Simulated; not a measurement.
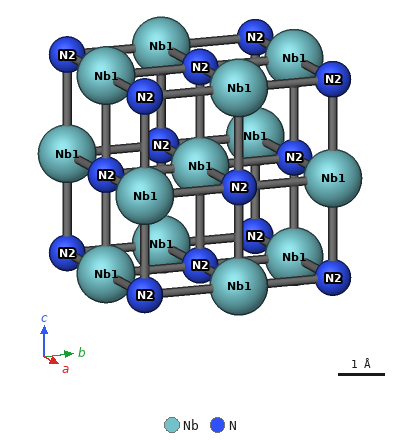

The input geometry (ball-and-stick view of the cell 4 times as large as that of the calculation, set on its symmetry axes, seen slightly off an axis; atoms are numbered from 1 in the order of the input). An atom can appear more than once, as a periodic image. Near neighbours in the periodic cell (some may lie outside the picture): Nb has 6 N at 2.23 Å; N has 6 Nb at 2.23 Å.

# Run report: NbN, single-point calculation

The run: single-point calculation of NbN (2 atoms in the cell). Method and program: DFT PBE, spin-orbit coupling, plane waves, PAW.

The structure derives from an entry of the Crystallography Open Database. It belongs to a series of runs on one base structure; here: volume × 1.05, atoms carried along. Figures and captions count atoms from 1; the log counts them from 0 in places.

What the program printed:
```
band count auto-derived: 28 (N_el = 18.0; filled up to band 18; 26 without output.topological_invariants, output.pair_interaction, output.eigenstates.de_dk, output.active_space.bands or, under a hybrid functional, output.transmission)
Engine: dft, x86_64-unknown-linux-gnu
Pseudopotentials: kind: paw_fr
Pseudopotential: Nb, paw_fr, valence charge 13, recommended cutoff 420 eV (normal), Nb.paw#standard-fr
Pseudopotential: N, paw_fr, valence charge 5, recommended cutoff 420 eV (normal), N.paw#standard-fr
Functional definition: PBE
  parameter kappa = 0.804
  parameter beta = 0.06672455060314922
  exchange = pbe_x(kappa = kappa, mu = beta*pi^2/3)
  correlation = pbe_c(beta = beta)
non-collinear run that drives no moment, with spin-orbit: no starting moment large enough to seed its density (crystal.atoms[].spin), no starting occupations that ask for one, no magnetisation constraint and no magnetic field, so the semilocal B_xc is pinned to zero
Crystal: 2 atoms, lattice volume = 22.194 Å³
Basis set: ecut = 420 eV, 411 PW (Γ), exchange–correlation on 48×48×48 points (8 copies of the dense FFT grid, shifted against one another)
Bands: 28, of which v1, the nominal top of the filled ones, is band 18 counted from 1 (17 counted from 0)
Symmetry: 48 space group operations + 48 with time reversal
Magnetic group: BNS 225.117 (UNI 1619), of the structure as read, at distance tolerance 2.8e-5 Å
k-points: 29 of 512
Projection manifold: j_resolved (fully-relativistic pseudo-atomic orbitals)
Non-local potential: Nb, projectors of the file, l = 0: 3, l = 1: 4, l = 2: 4, l = 3: 2
Non-local potential: N, projectors of the file, l = 0: 2, l = 1: 4, l = 2: 2
PAW form: soft (Blöchl's): semilocal exchange-correlation on the pseudo side does not see the compensation charge
PAW one-centre angular grid: Nb, 590 points (default); XC on 64 Gauss nodes
PAW one-centre angular grid: N, 110 points (default); XC on 64 Gauss nodes
Initial density: superposition of atomic densities (chi_scale 0.1, normalization cell, long waves kept (reshape's long-wave potential 0.00 eV rms))
Initial wavefunctions: pseudopotential atomic-orbital guess
Functional: x = pbe(κ = 0.804, μ = 0.2195149727645171), c = pbe(β = 0.06672455060314922)
SCF iter   1: F=—  HF=-4940.002870 eV  |F-HF|=—  |Δ(HF+E_count)|=         —  Δρ=1.04e-1  dr2=3.31e0  dr2_m=0.00e0 (ungated)  ethr=3.10e-3  |M|=0.00e0 ∫|m|=0.00e0 μB  |m|>n=0.0e0 m-floor=0.0e0 τ_xc=0.0e0  β_m=0.30  ⟨swp⟩=7.0  Hψ=2059  notcnv=0
preconditioner: auto → none  [insulator: Δε(μ)=0.079 eV  Ē_g=11.662 eV  σ=0.050 eV  W_gap=0.58  n_scr=8 (ndim 8)  ℏωp=24.9 eV  f_vac=0.000  D(μ)=0.72/eV (n_scr^D=0)  ε∞_Penn≈5.6]
SCF iter   2: F=—  HF=-4939.203814 eV  |F-HF|=—  |Δ(HF+E_count)|=   7.99e-1  Δρ=4.59e-2  dr2=2.03e-1  dr2_m=0.00e0 (ungated)  ethr=3.10e-3  |M|=0.00e0 ∫|m|=0.00e0 μB  |m|>n=0.0e0 m-floor=0.0e0 τ_xc=0.0e0  β_m=0.29  ⟨swp⟩=2.4  Hψ=792  notcnv=0  defer=84
SCF iter   3: F=—  HF=-4939.181329 eV  |F-HF|=—  |Δ(HF+E_count)|=   2.25e-2  Δρ=2.72e-2  dr2=6.86e-2  dr2_m=0.00e0 (ungated)  ethr=1.13e-3  |M|=0.00e0 ∫|m|=0.00e0 μB  |m|>n=0.0e0 m-floor=0.0e0 τ_xc=0.0e0  β_m=0.54  ⟨swp⟩=2.2  Hψ=566  notcnv=0  defer=82
SCF iter   4: F=—  HF=-4939.176941 eV  |F-HF|=—  |Δ(HF+E_count)|=   4.39e-3  Δρ=5.11e-3  dr2=2.37e-3  dr2_m=0.00e0 (ungated)  ethr=3.81e-4  |M|=0.00e0 ∫|m|=0.00e0 μB  |m|>n=0.0e0 m-floor=0.0e0 τ_xc=0.0e0  β_m=0.59  ⟨swp⟩=2.7  Hψ=566  notcnv=0  defer=82
SCF iter   5: F=—  HF=-4939.177133 eV  |F-HF|=—  |Δ(HF+E_count)|=   1.92e-4  Δρ=5.75e-4  dr2=3.02e-5  dr2_m=0.00e0 (ungated)  ethr=1.32e-5  |M|=0.00e0 ∫|m|=0.00e0 μB  |m|>n=0.0e0 m-floor=0.0e0 τ_xc=0.0e0  β_m=0.76  ⟨swp⟩=2.4  Hψ=564  notcnv=0  defer=82
SCF iter   6: F=—  HF=-4939.177150 eV  |F-HF|=—  |Δ(HF+E_count)|=   1.72e-5  Δρ=1.74e-4  dr2=8.56e-6  dr2_m=0.00e0 (ungated)  ethr=1.68e-7  |M|=0.00e0 ∫|m|=0.00e0 μB  |m|>n=0.0e0 m-floor=0.0e0 τ_xc=0.0e0  β_m=0.74  ⟨swp⟩=2.0  Hψ=636  notcnv=0  defer=82
SCF iter   7: F=—  HF=-4939.177148 eV  |F-HF|=—  |Δ(HF+E_count)|=   2.01e-6  Δρ=2.92e-5  dr2=2.34e-7  dr2_m=0.00e0 (ungated)  ethr=4.76e-8  |M|=0.00e0 ∫|m|=0.00e0 μB  |m|>n=0.0e0 m-floor=0.0e0 τ_xc=0.0e0  β_m=0.87  ⟨swp⟩=2.2  Hψ=442  notcnv=0  defer=82
SCF iter   8: F=-4939.177148 eV  HF=-4939.177148 eV  |F-HF|=8.99e-9  |Δ(HF+E_count)|=   6.06e-8  Δρ=6.12e-6  dr2=1.04e-8  dr2_m=0.00e0 (ungated)  ethr=5.56e-10  |M|=0.00e0 ∫|m|=0.00e0 μB  |m|>n=0.0e0 m-floor=0.0e0 τ_xc=0.0e0  ⟨swp⟩=8.5  Hψ=1529  notcnv=0
Converged-ψ floor refinement (derivative, response, wavefunction or occupation consumer): ⟨swp⟩=4.3  Hψ=3275  notcnv=0
SCF 1 converged in 8 iterations: F = -4939.177148 eV  dr2 = 1.04e-8
  greatest PAW one-centre occupation: 0.998 electrons in one spin orbital (limit 2), on the Nb atom at site 0 (counted from 0), in its partial waves of l = 0
```

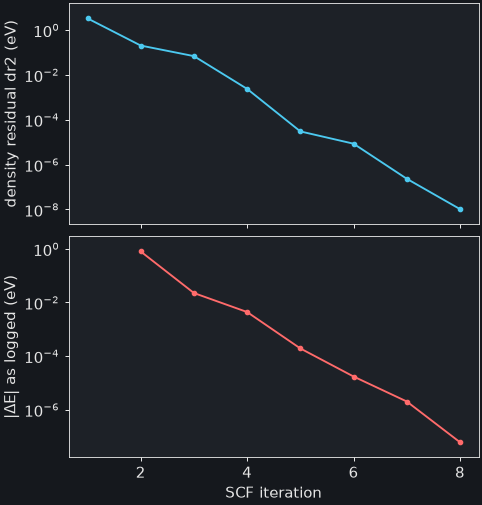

Convergence of the self-consistent field: density residual dr2 and size of the energy change against the SCF iteration. The residual falls at every step.

```
NSCF: frozen V_eff on 60 k-points
SCF converged after 8 iterations
Magnetization: |M| = 0.0000 μB,  M = (+0.0000, +0.0000, +0.0000) μB
Absolute magnetization: 0.0000 μB (∫|m|)
  site 0: m = (+0.0000, +0.0000, +0.0000) μB, |m| = 0.0000 μB  (R = 0.92 Å)
  site 1: m = (+0.0000, +0.0000, +0.0000) μB, |m| = 0.0000 μB  (R = 0.92 Å)
Free energy (F): -4939.177148 eV
Harris-Foulkes:  -4939.177148 eV  (|F-HF|=8.99e-9)
Internal energy: -4939.175484 eV  (E = F + TS)
E sigma→0 (E₀):  -4939.176316 eV
Entropy (-TS):   -0.001664 eV (-0.832 meV/atom)
Fermi energy:    19.607458 eV
--- Per-component energies (eV) ---
  E_band       = -26.654038
  E_kinetic    = 525.343269
  E_local      = -753.937198  (includes V_loc(G=0)·N_el)
  E_nonlocal   = 163.522471
  E_hartree    = 227.095104
  E_xc         = -236.247370
  E_vxc        = -290.298342  (∫ρ·V_xc dr)
  E_paw        = -3200.750863  (= ΣΔE_a)
  E_vpaw       = -125.473527  (= ΣTr[D̂ρ^β])
  E_aug_tail   = 0.000098  (compensation charges beyond the density's cutoff)
  E_ewald      = -1664.200996
  E_smearing   = -0.001664  (= −TS)
  E_closure    = 0.000000  (closes the sum)
  Σ components = -4939.177148   (vs F -4939.177148, Δ=0.00e0)
--- Forces (eV/Å), atoms counted from 1 ---
  atom   1  Nb     0.00000000    -0.00000000     0.00000000
  atom   2  N     -0.00000000     0.00000000    -0.00000000
  max |Σ_I F_I| component: 7.76e-30 eV/Å
--- Stress (GPa, compression-positive) ---
       -7.579674       0.000000       0.000000
       -0.000000      -7.579674      -0.000000
       -0.000000       0.000000      -7.579674
  P = ⅓ Tr σ = -7.5797 GPa (-75.797 kbar)
--- Band table (eV; the first three rows and the last of 29) ---
  k-point 0: bands = ["-36.8266", "-36.8266", "-14.0137", "-14.0137", "-11.8621", "-11.8621", "-11.8621", "-11.8621", "2.2699", "2.2699", "16.3394", "16.3394", "16.4092", "16.4092", "16.4092", "16.4092", "17.6478", "17.6478", "17.6478", "17.6478", "17.7475", "17.7475", "19.4415", "19.4415", "19.4415", "19.4415", "22.4098", "22.4098"]
  k-point 1: bands = ["-36.8106", "-36.8106", "-14.0618", "-14.0618", "-11.9658", "-11.9658", "-11.8747", "-11.8747", "2.5724", "2.5724", "15.0117", "15.0117", "15.3504", "15.3504", "15.3581", "15.3581", "18.1191", "18.1191", "18.1305", "18.1305", "18.3110", "18.3110", "20.7189", "20.7189", "20.7190", "20.7190", "23.2658", "23.2658"]
  k-point 2: bands = ["-36.7715", "-36.7715", "-14.1875", "-14.1875", "-12.1924", "-12.1924", "-11.9046", "-11.9046", "3.3361", "3.3361", "13.0168", "13.0168", "14.0144", "14.0144", "14.0232", "14.0232", "19.0553", "19.0553", "19.1096", "19.1096", "19.1725", "19.1725", "22.9631", "22.9631", "22.9673", "22.9673", "24.7618", "24.7618"]
  k-point 28: bands = ["-36.6794", "-36.6794", "-14.4107", "-14.4107", "-12.4165", "-12.4165", "-12.2738", "-12.2738", "3.5668", "3.5668", "13.1676", "13.1676", "13.6494", "13.6494", "13.8003", "13.8003", "19.4593", "19.4593", "19.5031", "19.5031", "22.1538", "22.1538", "22.7147", "22.7147", "23.8528", "23.8528", "30.7437", "30.7437"]
--- Löwdin populations: 2 sites ---
  site symbol       q [e]
     0     Nb     12.2840
     1      N      5.6499
  spilling = 0.003674 (of n_electrons = 18.000000)
--- Topological invariants of the lowest 18 bands, as many as the electrons (of this functional, at the state reached) ---
  no Z2 indices: the filled and the empty bands touch
  bands 18 and 19 are not found separated in these cells of the mesh, within one of each symmetry-equivalent set of those that the search began with, neighbours on one line: 10
    smallest gap kept 0 eV, known to 4.6e-4 eV, at k = (0.0000, 0.0000, 1.0000) in reciprocal vectors, cells: 6
    smallest gap kept 2.05e-4 eV, known to 1.1e-3 eV, at k = (0.4082, 0.4082, 0.4082) in reciprocal vectors, cells: 1
    smallest gap kept 4.85e-4 eV, known to 8.1e-4 eV, at k = (0.0000, 0.0001, 0.5920) in reciprocal vectors, cells: 2
    smallest gap kept 9.76e-4 eV, known to 1.3e-3 eV, at k = (0.0000, 0.4077, 0.9999) in reciprocal vectors, cells: 1
  smallest direct gap kept (no minimum is searched for): 0 eV, known to 4.6e-4 eV, at k = (0.0000, 0.0000, 0.0000) in reciprocal vectors
  plane       ν
  k1 = 0      –   in a cell that reaches it, or an image of one, bands 18 and 19 touch: smallest gap kept 0 eV, known to 4.6e-4 eV, at k = (0.0000, 0.0000, 0.0000) in reciprocal vectors
  k1 = 1/2    0
  k2 = 0      –   in a cell that reaches it, or an image of one, bands 18 and 19 touch: smallest gap kept 0 eV, known to 4.6e-4 eV, at k = (0.0000, 0.0000, 0.0000) in reciprocal vectors
  k2 = 1/2    0
  k3 = 0      –   in a cell that reaches it, or an image of one, bands 18 and 19 touch: smallest gap kept 0 eV, known to 4.6e-4 eV, at k = (0.0000, 0.0000, 0.0000) in reciprocal vectors
  k3 = 1/2    0
```

File populations.tsv:
```
# site	symbol	l	j	q
# orbitals = lowdin
# n_electrons = 18.000000
# spilling = 0.003674
0	Nb	0_4S	0.5	1.913431
0	Nb	0_5S	0.5	0.448751
0	Nb	1_4P	0.5	1.994600
0	Nb	1_4P	1.5	3.988093
0	Nb	2_4D	1.5	1.609657
0	Nb	2_4D	2.5	2.329454
1	N	0_2S	0.5	1.480044
1	N	1_2P	0.5	1.394403
1	N	1_2P	1.5	2.775440
```

The run was set up as follows.

Input:
```yaml
crystal:
  lattice:
    - [0.0, 2.2304825449, 2.2304825449]
    - [2.2304825449, 0.0, 2.2304825449]
    - [2.2304825449, 2.2304825449, 0.0]
  atoms:
    - { symbol: Nb, position: [0.5, 0.5, 0.5] }
    - { symbol: "N", position: [0.0, 0.0, 0.0] }
basis:
  ecutwfc: 420
  ecutrho_ratio: 4
kpoints:
  mp_grid: { grid: [8, 8, 8] }
hamiltonian:
  xc: pbe
scf:
  occupations: { method: gaussian, width: 0.05 }
output:
  forces: true
  stress: true
  eigenvalues: true
  populations: true
  topological_invariants: true
magnetization:
  noncollinear: true
  spin_orbit: true
```

Run as:
```bash
dft run input.yaml --threads 4 --pin off --max-ram 9216MiB --backend cpu --events-out ev --progress --plain --runs-dir out
```

Summary:

```tsv
quantity	value
outcome	converged
space group (tolerance 0.01 Å)	Fm-3m (225)
electrons treated	18
free energy	−4939.1771 eV
Fermi energy	19.607 eV
gap on the k-point mesh	none (metallic)
net moment of the cell	0.00 μB
integrated absolute moment	0.00 μB
pressure	−7.58 GPa
largest force (length of the vector)	under 0.001 eV/Å
hardware	4 threads of Intel Xeon (Granite Rapids), 32 GiB of memory available, shared host
wall time	37 s (CPU time 2.3 min)
peak memory	1.1 GiB
```

Notes:

The cell is under a tension of 7.6 GPa at this level, so it is not at its equilibrium volume.
